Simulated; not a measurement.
## Single-point calculation, with input and output: Sn

- system: Sn (2 atoms in the cell)
- method: DFT, LDA, plane waves, PAW, no spin polarisation

The structure derives from an entry of the Crystallography Open Database.

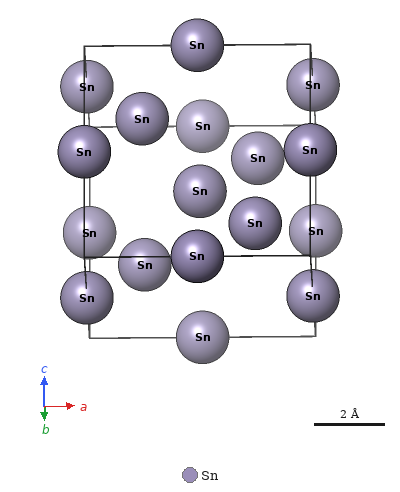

**Figure 1.** The structure as given in the input (spheres-only view of the cell 4 times as large as that of the calculation, set on its symmetry axes, seen at an oblique angle).

## The input
```yaml
crystal:
  lattice:
    - [0.0, 3.23776732628, 3.23776732628]
    - [3.23776732628, 0.0, 3.23776732628]
    - [3.23776732628, 3.23776732628, 0.0]
  atoms:
    - { symbol: Sn, position: [0.5, 0.5, 0.5] }
    - { symbol: Sn, position: [0.75, 0.75, 0.75] }
kpoints:
  mp_grid: { grid: [10, 10, 10] }
scf:
  occupations: { method: fermi_dirac, width: 0.1 }
  mixing: { preconditioner: local_kerker }
hamiltonian:
  xc: lda
  pseudopotentials: { kind: paw, source: dft }
output:
  forces: true
  stress: true
  eigenvalues: true
  eigenstates:
    nscf_kmesh: { grid: [16, 16, 16] }
    de_dk: true
    e_range: [-14, 14]
  optics:
    e_range: [0, 25]
    de: 0.2
    sigma: 0.25
    bands: { spectra_wanted_up_to: 25 }
    nscf_kmesh: { grid: [16, 16, 16] }
    drude_damping: 0.03
checkpoint:
  write: ck
  write_wavefunctions: false
basis:
  ecutwfc: "550 eV"
```

Hardware: 1 thread of AMD EPYC (Zen 5), 32 GiB of memory available, shared host.

Launch command:
```bash
dft run input.yaml --threads 1 --pin off --max-ram 3072MiB --backend cpu --events-out ev --progress --plain --runs-dir out
```

## Log
```
Warning: basis.ecutwfc = 550 eV is below the records' recommended 640 eV, and the density's cutoff is lower with it unless basis.ecutrho_ratio is high enough to keep the records' density cutoff: compare with a run at a higher cutoff
Engine: dft, x86_64-unknown-linux-gnu
Pseudopotentials: kind: paw
Pseudopotential: Sn, paw, valence charge 22, recommended cutoff 640 eV (normal), Sn.paw
Functional definition: SPW92
  exchange = slater_x
  correlation = pw_c
Crystal: 2 atoms, lattice volume = 67.884 Å³
Basis set: ecut = 550 eV, 1989 PW (Γ)
Bands: 27, of which v1, the nominal top of the filled ones, is band 22 counted from 1 (21 counted from 0)
Symmetry: 48 space group operations
Space group: Fd-3m (ITA 227), of the structure as read, at distance tolerance 4.1e-5 Å
k-points: 47 of 1000
Non-local potential: Sn, projectors of the file, l = 0: 3, l = 1: 3, l = 2: 3, l = 3: 2
PAW form: soft (Blöchl's): semilocal exchange-correlation on the pseudo side does not see the compensation charge
PAW frozen core: Sn, regenerated for the run's functional, and the local potential with it (the file was generated under x = pbe(κ = 0.804, μ = 0.2195149727645171), c = pbe(β = 0.06672455060314922))
PAW one-centre angular grid: Sn, 590 points (default); XC on 64 Gauss nodes
Initial density: superposition of atomic densities (chi_scale 0.1, normalization cell)
Initial wavefunctions: pseudopotential atomic-orbital guess
Functional: x = slater, c = lda
SCF iter   1: F=—  HF=-19161.065391 eV  |F-HF|=—  |Δ(HF+E_count)|=         —  Δρ=2.46e-2  dr2=4.34e-1  ethr=3.10e-3  ⟨swp⟩=5.4  Hψ=4743  notcnv=0
SCF iter   2: F=—  HF=-19160.966648 eV  |F-HF|=—  |Δ(HF+E_count)|=   9.87e-2  Δρ=1.38e-2  dr2=1.44e-1  ethr=9.87e-4  ⟨swp⟩=2.0  Hψ=1796  notcnv=0  defer=2
SCF iter   3: F=—  HF=-19160.919875 eV  |F-HF|=—  |Δ(HF+E_count)|=   4.68e-2  Δρ=9.13e-4  dr2=5.36e-4  ethr=3.28e-4  ⟨swp⟩=2.0  Hψ=1682  notcnv=0  defer=2
SCF iter   4: F=—  HF=-19160.920132 eV  |F-HF|=—  |Δ(HF+E_count)|=   2.57e-4  Δρ=4.93e-4  dr2=6.79e-5  ethr=1.22e-6  ⟨swp⟩=2.0  Hψ=1945  notcnv=0  defer=2
SCF iter   5: F=—  HF=-19160.920123 eV  |F-HF|=—  |Δ(HF+E_count)|=   9.58e-6  Δρ=9.53e-5  dr2=3.71e-6  ethr=1.54e-7  ⟨swp⟩=2.0  Hψ=2067  notcnv=0  defer=2
SCF iter   6: F=—  HF=-19160.920124 eV  |F-HF|=—  |Δ(HF+E_count)|=   1.13e-6  Δρ=1.99e-5  dr2=1.59e-7  ethr=8.42e-9  ⟨swp⟩=2.9  Hψ=2668  notcnv=0  defer=2
SCF iter   7: F=—  HF=-19160.920124 eV  |F-HF|=—  |Δ(HF+E_count)|=   5.89e-8  Δρ=1.74e-6  dr2=1.62e-9  ethr=3.61e-10  ⟨swp⟩=2.8  Hψ=2563  notcnv=0  defer=2
SCF iter   8: F=—  HF=-19160.920124 eV  |F-HF|=—  |Δ(HF+E_count)|=  6.48e-10  Δρ=2.19e-7  dr2=2.36e-11  ethr=3.68e-12  ⟨swp⟩=2.2  Hψ=2246  notcnv=0  defer=2
SCF iter   9: F=-19160.920124 eV  HF=-19160.920124 eV  |F-HF|=0.00e0  |Δ(HF+E_count)|=  3.64e-12  Δρ=1.93e-8  dr2=1.90e-13  ethr=1.00e-12  ⟨swp⟩=5.4  Hψ=5155  notcnv=0
SCF 1 converged in 9 iterations: F = -19160.920124 eV  dr2 = 1.90e-13
  greatest PAW one-centre occupation: 1.001 electrons in one spin orbital (limit 2), on the Sn atom at site 1 (counted from 0), in its partial waves of l = 0
NSCF: frozen V_eff on 145 k-points
Optics k sum: 0 of 145 k-points
Optics k sum: 8 of 145 k-points
Optics k sum: 15 of 145 k-points
Optics k sum: 22 of 145 k-points
Optics k sum: 29 of 145 k-points
Optics k sum: 37 of 145 k-points
Optics k sum: 44 of 145 k-points
Optics k sum: 51 of 145 k-points
Optics k sum: 58 of 145 k-points
Optics k sum: 66 of 145 k-points
Optics k sum: 73 of 145 k-points
Optics k sum: 80 of 145 k-points
Optics k sum: 87 of 145 k-points
Optics k sum: 95 of 145 k-points
Optics k sum: 102 of 145 k-points
Optics k sum: 109 of 145 k-points
Optics k sum: 116 of 145 k-points
Optics k sum: 124 of 145 k-points
Optics k sum: 131 of 145 k-points
Optics k sum: 138 of 145 k-points
Optics k sum: 145 of 145 k-points
Optics k sum: 0 of 145 k-points
Optics k sum: 8 of 145 k-points
Optics k sum: 15 of 145 k-points
Optics k sum: 22 of 145 k-points
Optics k sum: 29 of 145 k-points
Optics k sum: 37 of 145 k-points
Optics k sum: 44 of 145 k-points
Optics k sum: 51 of 145 k-points
Optics k sum: 58 of 145 k-points
Optics k sum: 66 of 145 k-points
Optics k sum: 73 of 145 k-points
Optics k sum: 80 of 145 k-points
Optics k sum: 87 of 145 k-points
Optics k sum: 95 of 145 k-points
Optics k sum: 102 of 145 k-points
Optics k sum: 109 of 145 k-points
Optics k sum: 116 of 145 k-points
Optics k sum: 124 of 145 k-points
Optics k sum: 131 of 145 k-points
Optics k sum: 138 of 145 k-points
Optics k sum: 145 of 145 k-points
Optics k sum: 0 of 145 k-points
Optics k sum: 8 of 145 k-points
Optics k sum: 15 of 145 k-points
Optics k sum: 22 of 145 k-points
Optics k sum: 29 of 145 k-points
Optics k sum: 37 of 145 k-points
Optics k sum: 44 of 145 k-points
Optics k sum: 51 of 145 k-points
Optics k sum: 58 of 145 k-points
Optics k sum: 66 of 145 k-points
Optics k sum: 73 of 145 k-points
Optics k sum: 80 of 145 k-points
Optics k sum: 87 of 145 k-points
Optics k sum: 95 of 145 k-points
Optics k sum: 102 of 145 k-points
Optics k sum: 109 of 145 k-points
Optics k sum: 116 of 145 k-points
Optics k sum: 124 of 145 k-points
Optics k sum: 131 of 145 k-points
Optics k sum: 138 of 145 k-points
Optics k sum: 145 of 145 k-points
Optics k sum: 0 of 145 k-points
Optics k sum: 8 of 145 k-points
Optics k sum: 15 of 145 k-points
Optics k sum: 22 of 145 k-points
Optics k sum: 29 of 145 k-points
Optics k sum: 37 of 145 k-points
Optics k sum: 44 of 145 k-points
Optics k sum: 51 of 145 k-points
Optics k sum: 58 of 145 k-points
Optics k sum: 66 of 145 k-points
Optics k sum: 73 of 145 k-points
Optics k sum: 80 of 145 k-points
Optics k sum: 87 of 145 k-points
Optics k sum: 95 of 145 k-points
Optics k sum: 102 of 145 k-points
Optics k sum: 109 of 145 k-points
Optics k sum: 116 of 145 k-points
Optics k sum: 124 of 145 k-points
Optics k sum: 131 of 145 k-points
Optics k sum: 138 of 145 k-points
Optics k sum: 145 of 145 k-points
NSCF: frozen V_eff on 145 k-points
output.optics: what the bands over the 73 summed would add to eps1, eps2 and the energy-loss function is held between a lower and an upper bound (6 Lanczos steps). eps1, eps2 and their loss function (loss_summed_bands) are given on every row as the summed bands alone make them. Along an axis, on a row where the two bounds hold the loss function to about 1 % of the greater of itself and 0.5 % of |1/eps|, its cell (loss_completed) is given, with the completed eps1 and eps2 that it is formed of (a cell that is left empty reads nan in the table and null in the record). The two bounds hold it so along every axis on all 125 rows up to 25.000 eV. The run works to bound the rows up to 25.000 eV and no higher ones: a peak of the loss function over that energy may be left empty with no warning. To have the run work for it, set output.optics.bands.spectra_wanted_up_to to a higher energy. perfect_screening_sum, loss_f_sum_n_eff and, beside carriers, perfect_screening_limit are those of loss_summed_bands: over the bounded function the two sums would run over rows that are not all bounded, and lack what the bands left out lay past the top of the energy grid. Bounded is said of the bands left out alone, which are those that the basis at basis.ecutwfc holds: it says nothing of that cutoff, of the k-point mesh, of what the sum inside its cells errs by (eps2_relative_error), of the factors of all_electron_strengths, nor of how far the SCF is converged. The bands left out are taken at the k-points, and what their mean over the points' cells stands off that by is in neither bound: the run's estimate of it, which the test of a row counts in, is 0.05 % of |eps| at the most among the values given; where the mean stood off by over 0.5 % the points' spread read 0.1 to 3 times that
SCF converged after 9 iterations
Free energy (F): -19160.920124 eV
Harris-Foulkes:  -19160.920124 eV  (|F-HF|=0.00e0)
Internal energy: -19160.913227 eV  (E = F + TS)
E sigma→0 (E₀):  -19160.916676 eV
Entropy (-TS):   -0.006896 eV (-3.448 meV/atom)
Fermi energy:    9.258456 eV
--- Per-component energies (eV) ---
  E_band       = -1593.562641
  E_kinetic    = 1619.875326
  E_local      = -11405.875008  (includes V_loc(G=0)·N_el)
  E_nonlocal   = 520.447305
  E_hartree    = 4749.733508
  E_xc         = -439.173394
  E_vxc        = -574.531732  (∫ρ·V_xc dr)
  E_paw        = -8409.958642  (= ΣΔE_a)
  E_vpaw       = -1252.945266  (= ΣTr[D̂ρ^β])
  E_aug_tail   = -0.000334  (compensation charges beyond the density's cutoff)
  E_ewald      = -5797.653067
  E_core_change = 1.691079  (= ΣΔE_core)
  E_smearing   = -0.006896  (= −TS)
  E_closure    = 0.000000  (closes the sum)
  Σ components = -19160.920124   (vs F -19160.920124, Δ=0.00e0)
--- Forces (eV/Å), atoms counted from 1 ---
  atom   1  Sn     0.00000000     0.00000000     0.00000000
  atom   2  Sn     0.00000000     0.00000000     0.00000000
  max |Σ_I F_I| component: 1.85e-17 eV/Å
--- Stress (GPa, compression-positive) ---
       -0.002312       0.000000      -0.000000
       -0.000000      -0.002312      -0.000000
        0.000000      -0.000000      -0.002312
  P = ⅓ Tr σ = -0.0023 GPa (-0.023 kbar)
--- Band table (eV; the first three rows and the last of 47) ---
  k-point 0: bands = ["-119.7828", "-119.7796", "-75.6853", "-75.6853", "-75.6853", "-75.6704", "-75.6704", "-75.6704", "-12.3341", "-12.3341", "-12.3341", "-12.2713", "-12.2713", "-11.9535", "-11.9535", "-11.9535", "-11.9431", "-11.9431", "-1.4372", "8.4657", "9.3610", "9.3610", "9.3610", "11.4259", "11.4259", "11.4259", "14.1281"]
  k-point 1: bands = ["-119.7827", "-119.7797", "-75.6854", "-75.6854", "-75.6851", "-75.6706", "-75.6703", "-75.6703", "-12.3417", "-12.3417", "-12.3316", "-12.2606", "-12.2606", "-11.9704", "-11.9704", "-11.9569", "-11.9278", "-11.9278", "-1.3399", "7.3881", "9.1638", "9.1638", "9.7734", "11.6778", "11.6778", "11.8418", "14.6596"]
  k-point 2: bands = ["-119.7826", "-119.7798", "-75.6856", "-75.6856", "-75.6847", "-75.6710", "-75.6701", "-75.6701", "-12.3548", "-12.3548", "-12.3250", "-12.2400", "-12.2400", "-11.9899", "-11.9899", "-11.9653", "-11.9127", "-11.9127", "-1.0539", "5.8859", "8.7847", "8.7847", "9.6687", "12.1448", "12.1448", "13.0110", "15.4570"]
  k-point 46: bands = ["-119.7812", "-119.7812", "-75.6872", "-75.6872", "-75.6779", "-75.6779", "-75.6685", "-75.6685", "-12.4031", "-12.4031", "-12.1956", "-12.1956", "-12.1122", "-12.1122", "-12.0646", "-12.0646", "-11.8581", "-11.8581", "1.7229", "1.7229", "6.2483", "6.2483", "12.0296", "12.0296", "13.9649", "13.9649", "18.3115"]
--- Fermi surface from the table of eigenstates, both spin states counted (twice the sheets' area in a run without spin) ---
  How far the three rows differ hints at the mesh's error and does not bound it.
  reading                E - E_F (eV)   area (Å⁻²)  resistivity times mean free path along x, y, z (Ω·m²), under one mean free path over the surface
  by tetrahedra                0.0268        0.695  4.3966e-14  4.3966e-14  4.3966e-14
  by the states' slopes        0.0093        1.486  2.0578e-14  2.0578e-14  2.0578e-14
  on every second point  not read: on its mesh, or on one of the eight of every second point, the electrons fill whole bands (an insulator's do; a metal wants a denser output.eigenstates.nscf_kmesh)
```

## Summary

- outcome: converged
- space group (tolerance 0.01 Å): Fd-3m (227)
- electrons treated: 44
- free energy: −19160.9201 eV
- Fermi energy: 9.258 eV
- pressure: 0.00 GPa
- largest force (length of the vector): under 0.001 eV/Å
- wall time: 2.5 min
- peak memory: 1.6 GiB

Settings chosen away from the usual ones: basis.ecutwfc = "550 eV", scf.mixing.preconditioner = "local_kerker", hamiltonian.pseudopotentials = {"kind": "paw", "source": "dft"}. Warnings of the run: the cutoff is below the recommended one; the optical spectrum is taken on partly filled bands.
